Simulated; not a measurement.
## Si₃O: single-point calculation

Si₃O (slab, 8 atoms in the cell), computed with DFT, PBEsol, plane waves, PAW, spin-polarised.

The structure derives from a Materials Project entry. Figures and captions count atoms from 1; the log counts them from 0 in places.

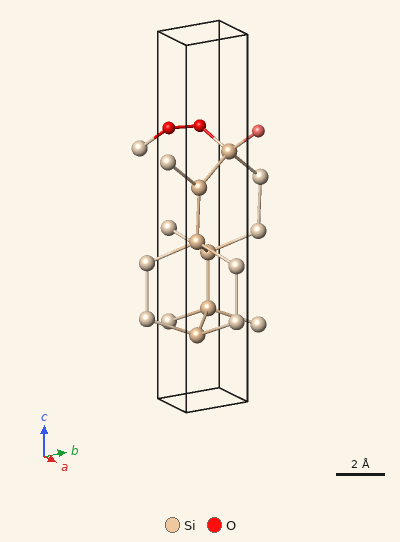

Figure 1. The structure as given in the input (ball-and-stick view of the cell of the calculation, with the vacuum cut short, seen slightly off an axis; neighbours outside the cell are drawn fainter). An atom can appear more than once, as a periodic image.

### Input file
```yaml
crystal:
  lattice:
    - [3.8248883485, 0.0, 0.0]
    - [-1.9124441742, 3.3124504764, 0.0]
    - [0.0, 0.0, 26.771131736]
  atoms:
    - { symbol: Si, position: [0.6666666667, 0.3333333333, 0.3175061885] }
    - { symbol: Si, position: [0.3333333333, 0.6666666667, 0.3472707444] }
    - { symbol: Si, position: [0.3333333333, 0.6666666667, 0.4356241103] }
    - { symbol: Si, position: [0.665633224, 0.332767283, 0.4652833317] }
    - { symbol: Si, position: [0.6994969759, 0.3496285312, 0.5512839755] }
    - { symbol: Si, position: [0.6897252718, 0.8447592196, 0.5998802194] }
    - { symbol: O, position: [0.2622670788, 0.5633834782, 0.6359791468], spin: 2.0 }
    - { symbol: O, position: [0.112935073, 0.1259510171, 0.6366302946] }
basis:
  ecutwfc: 420
kpoints:
  mp_grid: { grid: [9, 9, 1] }
hamiltonian:
  xc: pbesol
scf:
  occupations: { method: gaussian, width: 0.05 }
  algorithm: density_mixing
output:
  forces: true
  eigenvalues: true
magnetization:
  spin_polarized: true
efield:
  axis: 3
  dipole_correction: true
  ramp_width: 0.04
```

Launched with:
```bash
dft run input.yaml --threads 2 --pin off --max-ram 5120MiB --backend cpu --events-out ev --progress --plain --runs-dir out
```

### What the program printed
```
Engine: dft, x86_64-unknown-linux-gnu
Pseudopotentials: kind: paw
Pseudopotential: Si, paw, valence charge 4, recommended cutoff 420 eV (normal), Si.paw
Pseudopotential: O, paw, valence charge 6, recommended cutoff 420 eV (normal), O.paw
Functional definition: PBEsol
  exchange = pbesol_x
  correlation = pbesol_c
Crystal: 8 atoms, lattice volume = 339.184 Å³
Basis set: ecut = 420 eV, 6617 PW (Γ), exchange–correlation on 54×54×360 points (8 copies of the dense FFT grid, shifted against one another)
Bands: 27, of which v1, the nominal top of the filled ones, is band 18 counted from 1 (17 counted from 0)
Symmetry: 1 space group operations
k-points: 41 of 81 (time reversal used)
Non-local potential: Si, projectors of the file, l = 0: 2, l = 1: 2, l = 2: 2
Non-local potential: O, projectors of the file, l = 0: 2, l = 1: 2, l = 2: 1
PAW form: soft (Blöchl's): semilocal exchange-correlation on the pseudo side does not see the compensation charge
PAW frozen core: Si, regenerated for the run's functional, and the local potential with it (the file was generated under x = pbe(κ = 0.804, μ = 0.2195149727645171), c = pbe(β = 0.06672455060314922))
PAW frozen core: O, regenerated for the run's functional, and the local potential with it (the file was generated under x = pbe(κ = 0.804, μ = 0.2195149727645171), c = pbe(β = 0.06672455060314922))
PAW one-centre angular grid: Si, 110 points (default); XC on 64 Gauss nodes
PAW one-centre angular grid: O, 110 points (default); XC on 64 Gauss nodes
Initial density: superposition of atomic densities (neutral atoms: chi_scale 0, normalization atom)
Starting moments: Σ|m| = 2 μB on 1 of 8 sites
Initial wavefunctions: pseudopotential atomic-orbital guess
Functional: x = pbesol(κ = 0.804, μ = 0.12345679012345678), c = pbesol(β = 0.046)
SCF iter   1: F=—  HF=-4845.773001 eV  |F-HF|=—  |Δ(HF+E_count)|=         —  Δρ=4.21e-2 (↑3.14e-2 ↓4.21e-2)  dr2=5.63e0  dr2_m=2.42e0  M=0.202 μB ∫|m|=0.576 μB  β_m=0.30  ethr=3.10e-3  p=-0.000 e·Å  D=-4.48e-7 V/Å  ΔV_dip=0.00 eV  dr2_dipole=2.08e-1  V_vac-E_F(+/−)=6.34/6.34 eV  ⟨swp⟩=10.6  Hψ=15536  notcnv=0  defer=3
efield: sawtooth ramp at fractional position 0.9571 (placed from the atoms, in the widest stretch of the axis that holds none; the zero of the levels goes with the place), width 0.0400; the density the first Hamiltonian is built on has a dipole p = -0.000 e·Å; the dipole correction subtracts the counter field D = -4.48e-7 V/Å, which shifts the + side's vacuum level by +0.00 eV against the − side's; the planar-averaged density in the ramp window peaks in size at 1.2e-6 e/Å³
preconditioner: auto → LDOS  [metal: Δε(μ)=0.004 eV  Ē_g=8.426 eV  σ=0.050 eV  W_gap=0.04  n_scr=14 (ndim 8)  ℏωp=11.4 eV  f_vac=0.538  D(μ)=7.57/eV (n_scr^D=46)]
spin=Collinear: LDOS preconditioning applied to the charge; magnetization (m = ρ↑ − ρ↓) channel mixes plain (no charge-response kernel on spin).
SCF iter   2: F=—  HF=-4845.350765 eV  |F-HF|=—  |Δ(HF+E_count)|=   4.22e-1  Δρ=2.88e-2 (↑2.24e-2 ↓2.88e-2)  dr2=2.42e0  dr2_m=1.36e0  M=0.205 μB ∫|m|=0.540 μB  β_m=0.30  ethr=3.10e-3  p=0.000 e·Å  D=3.09e-5 V/Å  ΔV_dip=-0.00 eV  dr2_dipole=1.38e-1  V_vac-E_F(+/−)=6.17/6.17 eV  ⟨swp⟩=2.3  Hψ=4641  notcnv=0  defer=181  κ⁻¹=1.0e0(r=1)
SCF iter   3: F=—  HF=-4845.072887 eV  |F-HF|=—  |Δ(HF+E_count)|=   2.78e-1  Δρ=1.62e-2 (↑1.62e-2 ↓1.56e-2)  dr2=5.66e-1  dr2_m=7.36e-1  M=0.270 μB ∫|m|=0.547 μB  β_m=0.30  ethr=3.10e-3  p=-0.009 e·Å  D=-4.68e-3 V/Å  ΔV_dip=0.13 eV  dr2_dipole=1.13e-1  V_vac-E_F(+/−)=5.96/5.83 eV  ⟨swp⟩=2.5  Hψ=4119  notcnv=0  defer=181  κ⁻¹=1.1e-2(r=2)
SCF iter   4: F=—  HF=-4845.200159 eV  |F-HF|=—  |Δ(HF+E_count)|=   1.27e-1  Δρ=1.20e-2 (↑1.19e-2 ↓1.20e-2)  dr2=4.04e-1  dr2_m=4.26e-1  M=0.342 μB ∫|m|=0.563 μB  β_m=0.30  ethr=1.57e-3  p=-0.020 e·Å  D=-1.06e-2 V/Å  ΔV_dip=0.28 eV  dr2_dipole=8.65e-2  V_vac-E_F(+/−)=6.00/5.72 eV  ⟨swp⟩=1.1  Hψ=2893  notcnv=0  defer=197  κ⁻¹=5.9e-3(r=3)
SCF iter   5: F=—  HF=-4845.263066 eV  |F-HF|=—  |Δ(HF+E_count)|=   6.29e-2  Δρ=9.18e-3 (↑9.18e-3 ↓8.98e-3)  dr2=1.81e-1  dr2_m=2.46e-1  M=0.402 μB ∫|m|=0.584 μB  β_m=0.30  ethr=1.12e-3  p=-0.052 e·Å  D=-2.79e-2 V/Å  ΔV_dip=0.75 eV  dr2_dipole=3.38e-2  V_vac-E_F(+/−)=6.11/5.36 eV  ⟨swp⟩=2.3  Hψ=2705  notcnv=0  defer=197  κ⁻¹=1.3e-3(r=4)
SCF iter   6: F=—  HF=-4845.297894 eV  |F-HF|=—  |Δ(HF+E_count)|=   3.48e-2  Δρ=7.02e-3 (↑6.90e-3 ↓7.02e-3)  dr2=6.94e-2  dr2_m=1.47e-1  M=0.450 μB ∫|m|=0.605 μB  β_m=0.30  ethr=5.02e-4  p=-0.072 e·Å  D=-3.86e-2 V/Å  ΔV_dip=1.03 eV  dr2_dipole=2.19e-2  V_vac-E_F(+/−)=6.11/5.07 eV  ⟨swp⟩=2.1  Hψ=2610  notcnv=0  defer=200  κ⁻¹=7.6e-4(r=5)
SCF iter   7: F=—  HF=-4845.327175 eV  |F-HF|=—  |Δ(HF+E_count)|=   2.93e-2  Δρ=5.53e-3 (↑5.53e-3 ↓5.39e-3)  dr2=5.01e-2  dr2_m=8.90e-2  M=0.501 μB ∫|m|=0.638 μB  β_m=0.30  ethr=1.93e-4  p=-0.083 e·Å  D=-4.44e-2 V/Å  ΔV_dip=1.19 eV  dr2_dipole=1.56e-2  V_vac-E_F(+/−)=6.10/4.92 eV  ⟨swp⟩=1.5  Hψ=2381  notcnv=0  defer=205  κ⁻¹=4.0e-4(r=6)
SCF iter   8: F=—  HF=-4845.351653 eV  |F-HF|=—  |Δ(HF+E_count)|=   2.45e-2  Δρ=4.47e-3 (↑4.47e-3 ↓3.98e-3)  dr2=1.81e-2  dr2_m=5.47e-2  M=0.551 μB ∫|m|=0.669 μB  β_m=1.20  ethr=1.39e-4  p=-0.087 e·Å  D=-4.64e-2 V/Å  ΔV_dip=1.24 eV  dr2_dipole=5.79e-3  V_vac-E_F(+/−)=6.10/4.86 eV  ⟨swp⟩=2.0  Hψ=2580  notcnv=0  defer=205
Mixer restart at iter 8: flushing history
spin-set hold released at iteration 8 (site moments contracting): the magnetisation degrees of freedom join the quasi-Newton model from the next iteration; the mixer history was flushed
SCF iter   9: F=—  HF=-4845.388132 eV  |F-HF|=—  |Δ(HF+E_count)|=   3.65e-2  Δρ=1.05e-3 (↑8.29e-4 ↓1.05e-3)  dr2=1.71e-2  dr2_m=2.33e-3  M=0.688 μB ∫|m|=0.780 μB  β_m=0.32  ethr=5.02e-5  p=-0.088 e·Å  D=-4.71e-2 V/Å  ΔV_dip=1.26 eV  dr2_dipole=6.01e-3  V_vac-E_F(+/−)=6.12/4.86 eV  ⟨swp⟩=2.3  Hψ=4228  notcnv=0  defer=205
density mixer auto → msr1: a metal under ldos (density of states about μ 0.61 of a free-electron gas's, 14 screened modes)
SCF iter  10: F=—  HF=-4845.395876 eV  |F-HF|=—  |Δ(HF+E_count)|=   7.74e-3  Δρ=8.33e-4 (↑6.27e-4 ↓8.33e-4)  dr2=1.04e-2  dr2_m=1.43e-3  M=0.700 μB ∫|m|=0.791 μB  β_m=0.66  ethr=4.74e-5  p=-0.089 e·Å  D=-4.77e-2 V/Å  ΔV_dip=1.28 eV  dr2_dipole=3.54e-3  V_vac-E_F(+/−)=6.14/4.86 eV  ⟨swp⟩=1.1  Hψ=2307  notcnv=0  defer=204
SCF iter  11: F=—  HF=-4845.406928 eV  |F-HF|=—  |Δ(HF+E_count)|=   1.11e-2  Δρ=2.58e-4 (↑1.58e-4 ↓2.58e-4)  dr2=1.60e-3  dr2_m=1.11e-4  M=0.747 μB ∫|m|=0.833 μB  β_m=0.71  ethr=2.88e-5  p=-0.090 e·Å  D=-4.79e-2 V/Å  ΔV_dip=1.28 eV  dr2_dipole=7.04e-4  V_vac-E_F(+/−)=6.14/4.86 eV  ⟨swp⟩=2.2  Hψ=3771  notcnv=0  defer=204
SCF iter  12: F=—  HF=-4845.407154 eV  |F-HF|=—  |Δ(HF+E_count)|=   2.26e-4  Δρ=1.04e-4 (↑8.74e-5 ↓1.04e-4)  dr2=4.33e-4  dr2_m=2.00e-5  M=0.757 μB ∫|m|=0.843 μB  β_m=0.86  ethr=4.44e-6  p=-0.091 e·Å  D=-4.87e-2 V/Å  ΔV_dip=1.30 eV  dr2_dipole=1.65e-4  V_vac-E_F(+/−)=6.16/4.85 eV  ⟨swp⟩=2.6  Hψ=3209  notcnv=0  defer=204
SCF iter  13: F=—  HF=-4845.407261 eV  |F-HF|=—  |Δ(HF+E_count)|=   1.07e-4  Δρ=9.42e-5 (↑9.42e-5 ↓7.06e-5)  dr2=8.64e-5  dr2_m=1.77e-6  M=0.764 μB ∫|m|=0.848 μB  β_m=0.71  ethr=1.20e-6  p=-0.092 e·Å  D=-4.89e-2 V/Å  ΔV_dip=1.31 eV  dr2_dipole=8.88e-7  V_vac-E_F(+/−)=6.15/4.84 eV  ⟨swp⟩=2.4  Hψ=3339  notcnv=0  defer=204
SCF iter  14: F=—  HF=-4845.407268 eV  |F-HF|=—  |Δ(HF+E_count)|=   6.35e-6  Δρ=2.79e-5 (↑2.24e-5 ↓2.79e-5)  dr2=4.48e-6  dr2_m=7.23e-7  M=0.763 μB ∫|m|=0.847 μB  β_m=0.66  ethr=2.40e-7  p=-0.092 e·Å  D=-4.91e-2 V/Å  ΔV_dip=1.32 eV  dr2_dipole=8.71e-8  V_vac-E_F(+/−)=6.16/4.84 eV  ⟨swp⟩=2.0  Hψ=3391  notcnv=0  defer=206
SCF iter  15: F=—  HF=-4845.407269 eV  |F-HF|=—  |Δ(HF+E_count)|=   1.12e-6  Δρ=1.24e-5 (↑1.24e-5 ↓9.73e-6)  dr2=6.51e-7  dr2_m=2.89e-7  M=0.764 μB ∫|m|=0.847 μB  β_m=0.69  ethr=1.24e-8  p=-0.092 e·Å  D=-4.92e-2 V/Å  ΔV_dip=1.32 eV  dr2_dipole=1.20e-7  V_vac-E_F(+/−)=6.16/4.84 eV  ⟨swp⟩=2.0  Hψ=3408  notcnv=0  defer=206
SCF iter  16: F=—  HF=-4845.407270 eV  |F-HF|=—  |Δ(HF+E_count)|=   1.13e-6  Δρ=4.67e-6 (↑3.56e-6 ↓4.67e-6)  dr2=6.92e-8  dr2_m=4.35e-8  M=0.764 μB ∫|m|=0.847 μB  β_m=0.75  ethr=2.78e-10  p=-0.092 e·Å  D=-4.92e-2 V/Å  ΔV_dip=1.32 eV  dr2_dipole=1.06e-8  V_vac-E_F(+/−)=6.16/4.84 eV  ⟨swp⟩=15.1  Hψ=14747  notcnv=0
SCF iter  17: F=—  HF=-4845.407270 eV  |F-HF|=—  |Δ(HF+E_count)|=   1.59e-7  Δρ=9.37e-7 (↑8.09e-7 ↓9.37e-7)  dr2=1.15e-8  dr2_m=1.39e-9  M=0.765 μB ∫|m|=0.848 μB  β_m=0.74  ethr=1.92e-10  p=-0.092 e·Å  D=-4.92e-2 V/Å  ΔV_dip=1.32 eV  dr2_dipole=4.22e-10  V_vac-E_F(+/−)=6.16/4.84 eV  ⟨swp⟩=5.6  Hψ=8273  notcnv=0
SCF iter  18: F=—  HF=-4845.407270 eV  |F-HF|=—  |Δ(HF+E_count)|=   1.12e-8  Δρ=3.80e-7 (↑3.80e-7 ↓2.46e-7)  dr2=6.69e-10  dr2_m=1.97e-10  M=0.765 μB ∫|m|=0.848 μB  β_m=0.75  ethr=3.18e-11  p=-0.092 e·Å  D=-4.92e-2 V/Å  ΔV_dip=1.32 eV  dr2_dipole=8.90e-12  V_vac-E_F(+/−)=6.16/4.84 eV  ⟨swp⟩=3.3  Hψ=5589  notcnv=0
SCF iter  19: F=-4845.407270 eV  HF=-4845.407270 eV  |F-HF|=7.64e-11  |Δ(HF+E_count)|=   1.22e-9  Δρ=9.88e-8 (↑8.78e-8 ↓9.88e-8)  dr2=6.60e-11  dr2_m=2.08e-11  M=0.765 μB ∫|m|=0.848 μB  ethr=1.86e-12  p=-0.092 e·Å  D=-4.92e-2 V/Å  ΔV_dip=1.32 eV  dr2_dipole=1.69e-12  V_vac-E_F(+/−)=6.16/4.84 eV  ⟨swp⟩=2.1  Hψ=4065  notcnv=0
SCF 1 converged in 19 iterations: F = -4845.407270 eV  dr2 = 6.60e-11
  greatest PAW one-centre occupation: 0.872 electrons in one spin orbital (limit 2), on the O atom at site 7 (counted from 0), in its partial waves of l = 0
```

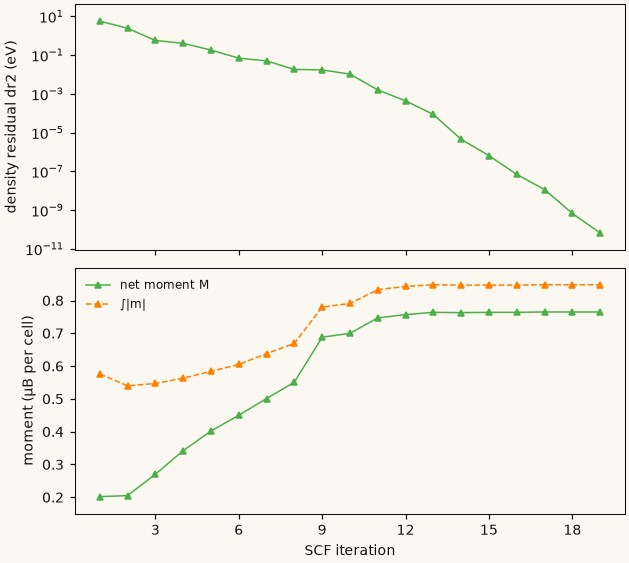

Figure 2. Convergence of the self-consistent field: density residual dr2 and magnetic moment against the SCF iteration. The residual falls at every step. The net moment goes from 0.2 to 0.8 μB per cell.

```
SCF converged after 19 iterations
Magnetization: 0.7648 μB (18.3824 up, 17.6176 down)
Absolute magnetization: 0.8497 μB (∫|ρ↑−ρ↓|, with the PAW one-centre terms)
Spin contamination: 0.0517 ħ² per cell (⟨S²⟩ above its minimum at these occupations)
Per-site moments (μB) at R_I (Å): [(0.19230954440348674, 0.9684117016592542), (0.028361995545201548, 0.9684117016592542), (0.04702068073316384, 0.9672904416343897), (0.014288965872708356, 0.9508395293660576), (-0.002375763892788391, 0.9508395293660576), (0.001496514838259113, 0.7149472651347173), (0.0030246992167118933, 0.6076865518240067), (-0.00010028210937225843, 0.6076865518240067)]
Free energy (F): -4845.407270 eV
Harris-Foulkes:  -4845.407270 eV  (|F-HF|=7.64e-11)
Internal energy: -4845.404845 eV  (E = F + TS)
E sigma→0 (E₀):  -4845.406058 eV
Entropy (-TS):   -0.002425 eV (-0.303 meV/atom)
Fermi energy:    -0.804158 eV
Dipole field:    D = -0.049193 V/Å  (p = -0.092210 e·Å, saw-weighted, corrected)
Work function:   Φ+ = 6.1588 eV   Φ− = 4.8419 eV
Levels:          The Fermi level and band energies are counted from a zero that moves with the ramp; work functions are not
--- Per-component energies (eV) ---
  E_band       = -271.495191
  E_kinetic    = 586.011726
  E_local      = -15684.767855  (includes V_loc(G=0)·N_el)
  E_nonlocal   = 252.063516
  E_hartree    = 7560.333227
  E_xc         = -470.411464
  E_vxc        = -463.357880  (∫ρ·V_xc dr)
  E_paw        = -3296.218198  (= ΣΔE_a)
  E_vpaw       = -83.870152  (= ΣTr[D̂ρ^β])
  E_aug_tail   = 0.004770  (compensation charges beyond the density's cutoff)
  E_efield     = 0.002268  (sawtooth field / dipole correction)
  E_vefield    = 1.754245  (∫n·V_field dr)
  E_ewald      = 6207.317226
  E_core_change = 0.259940  (= ΣΔE_core)
  E_smearing   = -0.002425  (= −TS)
  E_closure    = -0.000000  (closes the sum)
  Σ components = -4845.407270   (vs F -4845.407270, Δ=0.00e0)
--- Forces (eV/Å), atoms counted from 1 ---
  atom   1  Si     0.00453297     0.00625900     0.43217366
  atom   2  Si    -0.01573687    -0.01607622    -0.55027302
  atom   3  Si     0.01140139     0.01043439     0.11792931
  atom   4  Si    -0.00061496    -0.00003595     0.00014054
  atom   5  Si    -0.00088843     0.00058536     0.00157436
  atom   6  Si    -0.00226448    -0.00364419    -0.00736102
  atom   7  O     -0.00264747    -0.00030841     0.00313766
  atom   8  O      0.00621885     0.00278728     0.00267283
  max |Σ_I F_I| component: 5.68e-6 eV/Å
--- Band table (eV; the first three rows and the last of 82) ---
  k-point 0 ↑: bands = ["-23.9918", "-17.4675", "-12.5778", "-11.8138", "-11.1502", "-9.4828", "-7.2870", "-6.8338", "-5.9711", "-4.5999", "-3.9431", "-2.9415", "-2.2644", "-1.8566", "-1.7209", "-1.0837", "-0.9891", "-0.9359", "0.7618", "1.0578", "1.2722", "1.6296", "2.0460", "2.1769", "2.3277", "2.7070", "3.0382"]
  k-point 1 ↑: bands = ["-23.9460", "-17.6464", "-12.4272", "-11.6096", "-10.9796", "-9.3809", "-7.2705", "-7.0023", "-5.9423", "-4.3019", "-4.0198", "-3.0914", "-2.9735", "-2.5516", "-2.1230", "-1.8868", "-1.2487", "-1.0490", "0.8261", "1.1622", "1.4928", "1.8388", "2.2034", "2.4288", "2.5400", "3.2027", "3.4668"]
  k-point 2 ↑: bands = ["-23.8235", "-18.0692", "-11.9936", "-11.0770", "-10.4804", "-9.1282", "-7.5597", "-6.9954", "-5.9710", "-4.6862", "-4.3608", "-3.8323", "-3.6827", "-3.2187", "-2.7742", "-2.6116", "-1.7615", "-1.1059", "0.2668", "0.7587", "0.9240", "1.8063", "2.4079", "3.0754", "3.3088", "3.6026", "3.9092"]
  k-point 40 ↓: bands = ["-23.7408", "-18.1079", "-11.0918", "-10.5192", "-9.5251", "-8.8529", "-7.8459", "-7.5153", "-6.7178", "-6.1301", "-4.8771", "-4.3729", "-3.8810", "-3.5868", "-3.0135", "-2.8639", "-2.3349", "-1.9714", "-0.4455", "1.1670", "1.5951", "1.8170", "2.2803", "2.5958", "2.8447", "3.1741", "4.3070"]
```

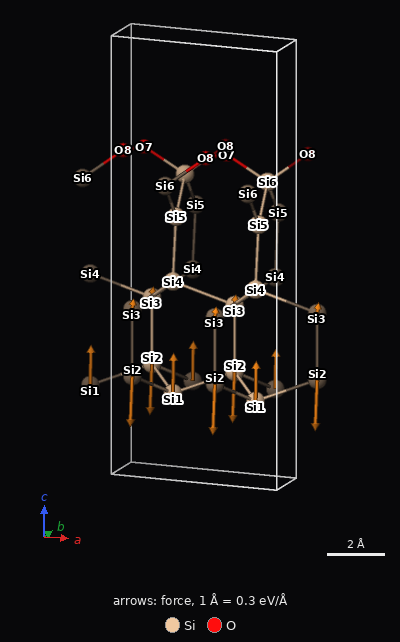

Figure 3. Forces on the atoms as orange arrows (ball-and-stick view of the 2 × 1 repeat of the cell, with the vacuum cut short, seen slightly off an axis; neighbours outside the cell are drawn fainter; atoms are numbered from 1 in the order of the input); the smallest are left out. The largest act on Si2 (0.55 eV/Å); Si1 (0.43 eV/Å). The geometry is not a stationary point of this energy.

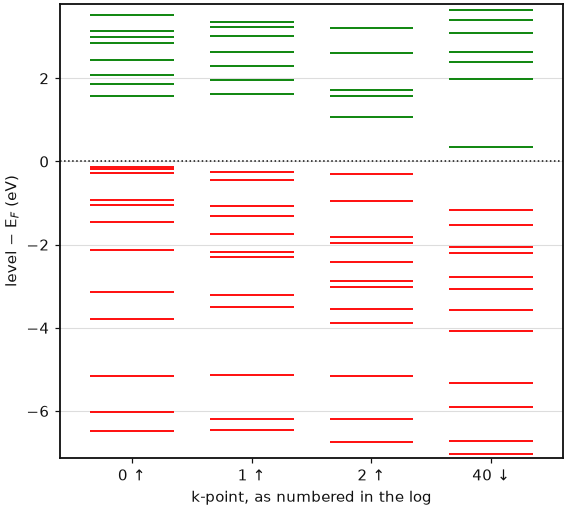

Figure 4. Kohn–Sham levels near the Fermi level (dotted) at the few k-points that the log prints; levels within 0.02 eV of each other stand side by side. The system is metallic on the full mesh.

### Key numbers

| quantity | value |
| --- | --- |
| outcome | converged |
| electrons treated | 36 |
| free energy | −4845.4073 eV |
| Fermi energy | −0.804 eV |
| gap on the k-point mesh | none (metallic) |
| net moment of the cell | 0.76 μB |
| integrated absolute moment | 0.85 μB |
| largest force (length of the vector) | 0.551 eV/Å |
| hardware | 2 threads of Intel Xeon @ 2.50GHz (Skylake/Cascade Lake), 189 GiB of memory available, shared host |
| wall time | 1.8 min (CPU time 3.5 min) |
| peak memory | 0.93 GiB |

### Remarks

Settings chosen away from the usual ones: scf.algorithm set to density_mixing.
